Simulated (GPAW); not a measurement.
# CdTe: optical spectrum from first principles

Wanted: where CdTe starts to absorb, how strongly, and its refractive index. The cell comes from an older database entry, whose edges can differ from later determinations, mostly by under a per cent.

Program: GPAW 26.7.0. Level of theory: DFT, PBE, plane-wave PAW (GPAW data sets), scalar-relativistic, RPA, optical limit. Results are calculated unless marked as measured.

The database entry behind the starting cell differs from later determinations by our own check (an axis about 1.1 % short against later determinations), so it need not match the best structure at ambient conditions.

### 1. Starting point

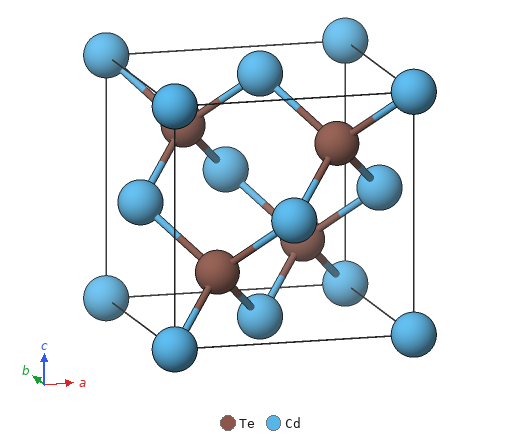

The cell as given, slightly off an axis (tellurium brown, cadmium blue). This picture shows the conventional cell, with its axes. Bonds to atoms that aren't drawn are left out. Some periodic images of atoms are drawn too.

As a file:

```cif
data_structure
_symmetry_space_group_name_H-M 'F-43m'
_symmetry_Int_Tables_number 216
_cell_length_a 6.4100
_cell_length_b 6.4100
_cell_length_c 6.4100
_cell_angle_alpha 90.000
_cell_angle_beta 90.000
_cell_angle_gamma 90.000
_cell_volume 263.37
loop_
_atom_site_label
_atom_site_type_symbol
_atom_site_symmetry_multiplicity
_atom_site_Wyckoff_symbol
_atom_site_fract_x
_atom_site_fract_y
_atom_site_fract_z
_atom_site_occupancy
Te1 Te 4 c 0.25000 0.25000 0.25000 1
Cd1 Cd 4 a 0.00000 0.00000 0.00000 1
```

### 2. Dielectric function, RPA

Local fields let the induced charge screen the field inside the cell, which as a rule lowers ε, most along directions where the density is uneven.

File df.py:

```python
from gpaw.response.df import DielectricFunction

df = DielectricFunction('full.gpw', frequencies={'type': 'nonlinear', 'domega0': 0.03, 'omega2': 8},
                        ecut=50,
                        eta=0.15,
                        nbands=40,
                        txt='df.txt')
for direction in ['x']:
    df.get_dielectric_function(xc='RPA', direction=direction, filename=f'df_{direction}.csv')
```

Started as:

```bash
$ OMP_NUM_THREADS=1 python df.py
```

Numbers of over 12 decimals in the logs are rounded to 6 here.

The log of the run:

```text
Using integrator: PointIntegrator
NonLinearFrequencyDescriptor(from 0.000 to 42.921 eV, 445 points)
Nonperiodic BCs:  [False False False]
Using integrator: PointIntegrator
NonLinearFrequencyDescriptor(from 0.000 to 42.921 eV, 445 points)
Nonperiodic BCs:  [False False False]

Calculating chi0 body with:
    Ground state adapter containing:
    Number of spins: 1
    Number of kpoints: 729
    Number of irreducible kpoints: 35
    Number of completely occupied states: 9
    Number of partially occupied states: 9

    Linear response parametrization:
    q_c: [0.0, 0.0, 0.0]
    Number of frequency points: 445
    Planewave cutoff: 50.0
    Number of bands: 40
    Number of planewaves: 59
    Broadening (eta): 0.15

Integrating chi0 body.

Symmetries of q_c:
    Direct symmetries (Uq -> q): 24
    Indirect symmetries (TUq -> q): 24
In total 48 allowed symmetries.

35 groups of equivalent kpoints. 95.198903% reduction.

Integral kind: spectral function

Calculating chi0 optical extensions with:
    Ground state adapter containing:
    Number of spins: 1
    Number of kpoints: 729
    Number of irreducible kpoints: 35
    Number of completely occupied states: 9
    Number of partially occupied states: 9

    Linear response parametrization:
    Number of frequency points: 445
    Planewave cutoff: 50.0
    Number of bands: 40
    Number of planewaves: 59
    Broadening (eta): 0.15
Integrating chi0 head and wings.

Symmetries of q_c:
    Direct symmetries (Uq -> q): 24
    Indirect symmetries (TUq -> q): 24
In total 48 allowed symmetries.

35 groups of equivalent kpoints. 95.198903% reduction.

Integral kind: spectral function wings
```

It took 7.2 s on 1 thread of Intel Xeon Platinum 8488C (Sapphire Rapids), shared host; peak memory 0.3 GiB.

Numbers from this step:

```
electronic dielectric constant ε∞, mean over x, y and z (by symmetry where fewer were run) : 8.626
main peak of Im epsilon, first axis                                                        : 4.418 eV
```

Some rows of df_x.csv (energy; Re and Im without local fields; Re and Im with them):

```text
0.000000, 9.575331, 0.000000, 8.626275, 0.000000
0.429336, 9.947943, 0.360156, 8.987118, 0.351668
0.878195, 9.252649, 3.120709, 8.257304, 3.113347
1.347938, 9.656229, 0.937704, 8.547663, 0.890193
1.840057, 9.074898, 3.446974, 7.883576, 3.320531
2.356191, 11.809238, 6.056486, 10.399661, 5.511797
2.898142, 9.471156, 6.157631, 7.971024, 5.468246
3.467895, 6.584205, 8.647314, 5.426520, 7.673713
4.067647, 10.322814, 8.197131, 7.811625, 6.184063
4.699832, -0.032611, 10.435831, 0.158401, 8.654110
5.367152, -1.605866, 10.348935, -0.559147, 8.695556
6.072622, -2.059112, 7.272862, -0.691196, 5.603532
6.819608, -3.344177, 4.886826, -1.882382, 4.683704
7.611886, -2.816477, 3.014364, -1.868705, 3.279341
8.453705, -1.752919, 1.753521, -1.374182, 1.831549
9.349861, -1.237077, 1.473928, -0.768394, 1.476762
10.305790, -0.717414, 0.882653, -0.535209, 0.895037
11.327680, -0.377015, 1.021750, -0.036941, 0.972158
12.422601, -0.020924, 0.688815, 0.088135, 0.649329
13.598673, -0.035261, 0.673860, 0.106421, 0.659075
```

The Im ε, E ∥ x has structure finer than the step of the table below, so its rows give means over 1 eV, whole bins alone (the curve runs from 0 to 14.0 eV). Peaks (eV: height): 0.9: 3.11, 1.8: 3.85, 3.4: 7.68, 4.4: 12.2, 5.2: 8.98.

Values under the direct gap are tails of Lorentzian lines. Im ε, E ∥ x against photon energy; means over each step:

```csv
photon energy (eV),"Im ε, E ∥ x"
1,1.46
2,3.31
3,6.39
4,7.73
5,8.67
6,5.65
7,3.94
8,2.46
9,1.51
10,1.16
11,0.935
12,0.776
13,0.725
```

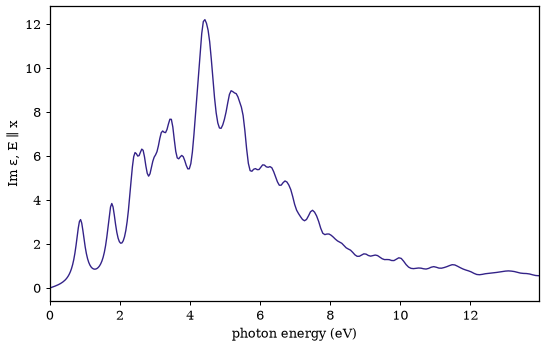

Im ε, E ∥ x against photon energy.

Re ε, E ∥ x against photon energy:

```csv
photon energy (eV),"Re ε, E ∥ x"
0,8.63
1,7.12
2,8.54
3,7.82
4,6.89
5,2.06
6,-0.621
7,-2.16
8,-1.53
9,-0.837
10,-0.626
11,-0.166
12,-0.190
13,0.157
```

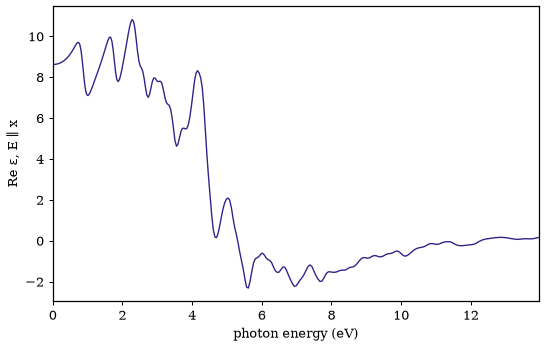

Re ε, E ∥ x against photon energy.

Refractive index n and extinction k against photon energy:

```csv
photon energy (eV),n,k
0,2.94,0
1,2.69,0.367
2,2.94,0.353
3,2.97,1.01
4,2.80,0.986
5,2.25,1.73
6,1.56,1.75
7,1.04,1.80
8,0.818,1.48
9,0.679,1.14
10,0.659,1.03
11,0.634,0.754
12,0.539,0.693
13,0.687,0.561
```

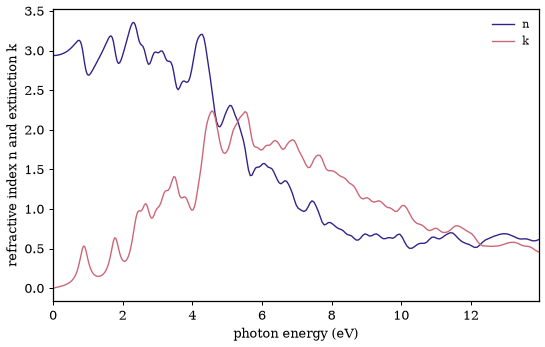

Refractive index n and extinction k against photon energy.

The Im ε, E ∥ x has structure finer than the step of the table below, so its rows give means over 1 eV, whole bins alone (the curve runs from 0 to 14.0 eV). Peaks (eV: height): without local fields 0.9: 3.12, 3.4: 8.73, 4.4: 15.6, 5.1: 11.2; with local fields 0.9: 3.11, 1.8: 3.85, 3.4: 7.68, 4.4: 12.2, 5.2: 8.98.

Values under the direct gap are tails of Lorentzian lines. Im ε, E ∥ x against photon energy; means over each step:

```csv
photon energy (eV),without local fields,with local fields
1,1.49,1.46
2,3.57,3.31
3,7.15,6.39
4,9.69,7.73
5,10.7,8.67
6,6.94,5.65
7,4.28,3.94
8,2.34,2.46
9,1.56,1.51
10,1.12,1.16
11,0.973,0.935
12,0.691,0.776
13,0.738,0.725
```

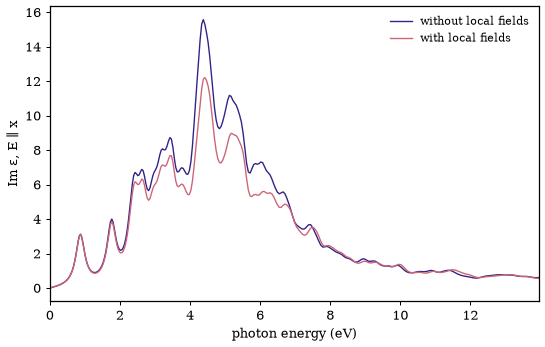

Im ε, E ∥ x, plotted against photon energy.

The loss function −Im 1/ε at q → 0, E ∥ x has structure finer than the step of the table below, so its rows give means over 0.5 eV, whole bins alone (the curve runs from 0 to 14.0 eV). Peaks (eV: height): 12.26: 1.65.

Values under the direct gap are tails of Lorentzian lines. The loss function −Im 1/ε at q → 0, E ∥ x by energy loss; means over each step:

```csv
energy loss (eV),"loss function −Im 1/ε at q → 0, E ∥ x"
0.5,0.00733
1.0,0.0283
1.5,0.0183
2.0,0.0316
2.5,0.0521
3.0,0.0636
3.5,0.0876
4.0,0.0740
4.5,0.0852
5.0,0.121
5.5,0.131
6.0,0.179
6.5,0.186
7.0,0.209
7.5,0.249
8.0,0.294
8.5,0.364
9.0,0.509
9.5,0.584
10.0,0.646
10.5,0.950
11.0,1.06
11.5,0.984
12.0,1.31
12.5,1.48
13.0,1.28
13.5,1.46
```

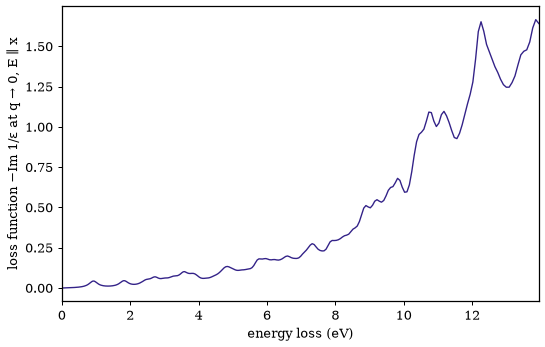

Loss function −Im 1/ε at q → 0, E ∥ x against energy loss.

Optical constants at common wavelengths, from n + ik = √ε:

```csv
wavelength (nm),n,k,R (%),1/α
1064,2.78,0.178,22.3,475 nm
633,2.89,0.385,24.3,131 nm
450,2.83,0.960,27.4,37 nm
405,2.98,1.044,29.6,31 nm
365,2.84,1.326,31.2,22 nm
308,2.87,0.990,28.0,25 nm
248,2.25,1.733,33.7,11 nm
```

Below the direct gap, k and the depth come from the tails of the Lorentzian lines, not from transitions.

Rows near the edge hang on the gap, which this functional as a rule makes too small, and phonon-assisted absorption is left out.

### 3. Results

```yaml
electronic_dielectric_constant_eps_infinity_mean_over_x_y_and_z_by_symmetry_where_fewer_were_run_rpa: 8.63
main_peak_of_im_epsilon_first_axis: 4.42 eV
```

In words: At this level (PBE, RPA) CdTe has ε∞ = 8.63 and n = 3.09 at 1550 nm, and Im ε peaks at 4.4 eV. Local fields change the static value along x from 9.58 to 8.63 (-10 %). Distinct maxima of Im ε, read by a parabola through the highest points, lie at 2.63 eV (6.3), 3.45 eV (7.7), 4.42 eV (12) and 5.19 eV (9.0). Excitons and phonon-assisted transitions are missing; PBE gaps are as a rule too small, which pulls the onset down and ε∞ up. Spin-orbit coupling is left out although heavy atoms are present. The sum runs over mesh points, so small or evenly spaced maxima can still be ripples of the mesh. In this version of GPAW the matrix elements of the optical limit are incomplete, which can lower ε − 1 by up to a tenth where first-row anions or d states rule, and shift it by more in d metals.

[Machine, clock and banner lines and Python warnings are left out of the logs.]

[Logs are printed without paths, hosts, clocks, repeated set-up lines and the standing remarks that a program may print on its own settings, such as how far it seeks lower states.]

[Hosts, paths, dates, database ids (printed as entryN), source tags and the programs' standing remarks are cut or masked in the printed files.]
